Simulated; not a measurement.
Geometry relaxation of HBr

HBr, computed with RKS PBE0-D4/def2-TZVP.

Figures and captions count atoms from 1; the log counts them from 0 in places.

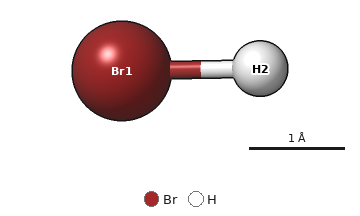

Fig. 1: The starting structure (ball-and-stick view, seen at a tilt; atoms are numbered from 1 in the order of the input). Bond lengths as drawn: Br–H 1.47 Å.

The input
```yaml
crystal:
  periodic: [false, false, false]
  atoms:
    - {symbol: Br, position_ang: [0.649351, -2.913744, -3.067379]}
    - {symbol: H, position_ang: [0.423729, -1.915781, -2.014878]}
basis:
  gaussian: {orbitals: def2-TZVP}
hamiltonian: {xc: pbe0, dispersion: d4}
relax: {f_tol: 0.005, max_steps: 200}
```

Machine: 4 threads of Arm Neoverse V1, 23 GiB of memory available, shared host.

Launch command:
```bash
dft run in.yaml --threads 4 --pin off --events-out ev --progress --plain --max-ram 9574MiB
```

Output
```
Functional definition: PBE0
  name "PBE0"
  cite "Adamo & Barone, J. Chem. Phys. 110, 6158 (1999) doi:10.1063/1.478522"
  cite "Perdew, Burke & Ernzerhof, Phys. Rev. Lett. 77, 3865 (1996) doi:10.1103/PhysRevLett.77.3865"
  parent pbe
  parameter a = 0.25
  parameter kappa = 0.804
  parameter beta = 0.06672455060314922
  exchange = (1 - a)*pbe_x(kappa = kappa, mu = beta*pi^2/3) + a*exact_x
  correlation = pbe_c(beta = beta)
457 factors; their error is unknown
mean field evaluation 1: about -70053.9960 eV, gradient 6.6e0 eV
mean field evaluation 2: about -70054.0589 eV, gradient 3.9e0 eV
mean field evaluation 4: about -70054.1052 eV, gradient 6.6e-2 eV
mean field evaluation 8: about -70054.5458 eV, gradient 6.4e-3 eV
mean field -70054.54581994 eV, -2574.4570742061 hartree, gradient 2.0e-5 eV, S^2 0.000000; 0 other end points of the search recorded, 0 dependent functions left out
the calculation of the forces begins
reference -70054.54583725 eV, -2574.4570748422 hartree; 18, 18 occupied and 36, 36 virtual orbitals, 457 factors
relax step   1: F+E_penalty+E_count = -70054.55135476 eV  Δ(F+E_penalty+E_count) = +0.000e0 eV  max|allowed force component| = 7.853e-1 eV/Å  Δτ_max = 0.0000 Å  (23 SCF iters, accepted)
these checks for a lower state are left out or cut short: starts, cluster_reference, orbital_swaps, neighbouring_geometries, increment
457 factors; their error is unknown
mean field evaluation 16: about -70054.1318 eV, gradient 5.6e-3 eV
mean field -70054.57237122 eV, -2574.4580499477 hartree, gradient 9.4e-6 eV, S^2 0.000000; 0 other end points of the search recorded, 0 dependent functions left out
the calculation of the forces begins
reference -70054.57238850 eV, -2574.4580505828 hartree; 18, 18 occupied and 36, 36 virtual orbitals, 457 factors
relax step   2: F+E_penalty+E_count = -70054.57789241 eV  Δ(F+E_penalty+E_count) = -2.654e-2 eV  max|allowed force component| = 1.037e-1 eV/Å  Δτ_max = 0.0208 Å  (28 SCF iters, accepted)
these checks for a lower state are left out or cut short: starts, cluster_reference, orbital_swaps, neighbouring_geometries, increment
457 factors; their error is unknown
mean field -70054.57278167 eV, -2574.4580650314 hartree, gradient 9.1e-6 eV, S^2 0.000000; 0 other end points of the search recorded, 0 dependent functions left out
the calculation of the forces begins
reference -70054.57279894 eV, -2574.4580656663 hartree; 18, 18 occupied and 36, 36 virtual orbitals, 457 factors
relax step   3: F+E_penalty+E_count = -70054.57830092 eV  Δ(F+E_penalty+E_count) = -4.085e-4 eV  max|allowed force component| = 3.871e-3 eV/Å  Δτ_max = 0.0029 Å  (29 SCF iters, accepted)
457 factors; their error is unknown
mean field evaluation 32: about -70054.1322 eV, gradient 1.2e-4 eV
```

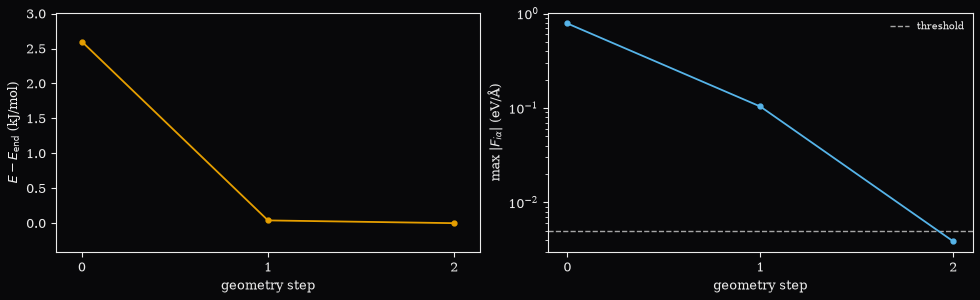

Fig. 2: Progress of the relaxation, step by step (the first geometry is step 0 here and step 1 in the log).

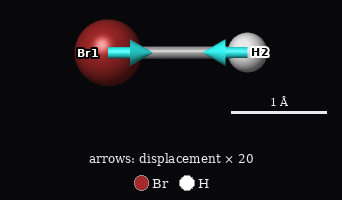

Fig. 3: The starting structure with the displacements as teal arrows, magnified 20 times (ball-and-stick view, seen at a tilt). The two geometries are laid on each other by the best rigid fit. The largest moves after the best rigid fit, 0.024 Å, are those of Br1 and H2. By element the largest moves are H 0.024 Å, Br 0.024 Å. Among the contacts that change: Br1–H2 1.468 → 1.420 Å. The energy falls by 2.60 kJ/mol in 2 geometry steps. The largest force component goes from 0.79 to 0.0039 eV/Å. (Atoms are counted from 1 in the order of the input.)

```
mean field -70054.57278167 eV, -2574.4580650314 hartree, gradient 9.1e-6 eV, S^2 0.000000; 1 other end points of the search recorded, 0 dependent functions left out
the calculation of the forces begins
reference -70054.57279894 eV, -2574.4580656663 hartree; 18, 18 occupied and 36, 36 virtual orbitals, 457 factors
Total energy: -70054.57831820 eV, -2574.4582684950 hartree
Atom 0 at     0.645699    -2.897593    -3.050345 Å, force     0.000830    -0.003671    -0.003871 eV/Å
Atom 1 at     0.427381    -1.931932    -2.031912 Å, force    -0.000830     0.003671     0.003871 eV/Å
Dipole moment:    -0.030483     0.134830     0.142199 e Å
```

Trajectory as extended XYZ (Å, eV, eV/Å), 3 frames, from step=1 to step=3
```
2
Properties=species:S:1:pos:R:3:forces:R:3 step=1 energy=-70054.55136
Br    0.6494   -2.9137   -3.0674   -0.1683   0.7446   0.7853
H     0.4237   -1.9158   -2.0149    0.1683  -0.7446  -0.7853
2
Properties=species:S:1:pos:R:3:forces:R:3 step=2 energy=-70054.57789
Br    0.6461   -2.8996   -3.0524   -0.0222   0.0983   0.1037
H     0.4269   -1.9299   -2.0298    0.0222  -0.0983  -0.1037
2
Properties=species:S:1:pos:R:3:forces:R:3 step=3 energy=-70054.57830
Br    0.6457   -2.8976   -3.0503    0.0008  -0.0037  -0.0039
H     0.4274   -1.9319   -2.0319   -0.0008   0.0037   0.0039
```

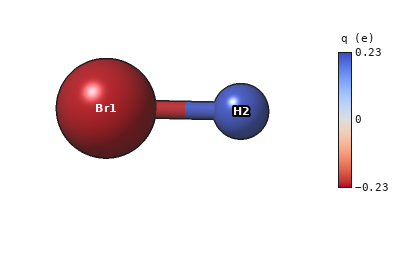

Fig. 4: Mulliken charges, as the colour of each atom (ball-and-stick view, seen at a tilt; atoms are numbered from 1 in the order of the input). By element: Br −0.21 and H +0.21 e.

Key numbers

| quantity | value |
| --- | --- |
| outcome | converged |
| total energy | −70054.5783 eV |
| mean-field energy | −70054.5728 eV |
| dispersion energy | −0.0055 eV |
| SCF solution under orbital rotations | stable |
| largest force (length of the vector) at the end | 0.005 eV/Å |
| dipole moment | 0.95 D |
| wall time | 0.95 s (CPU time 2.9 s) |
| peak memory | 0.42 GiB |
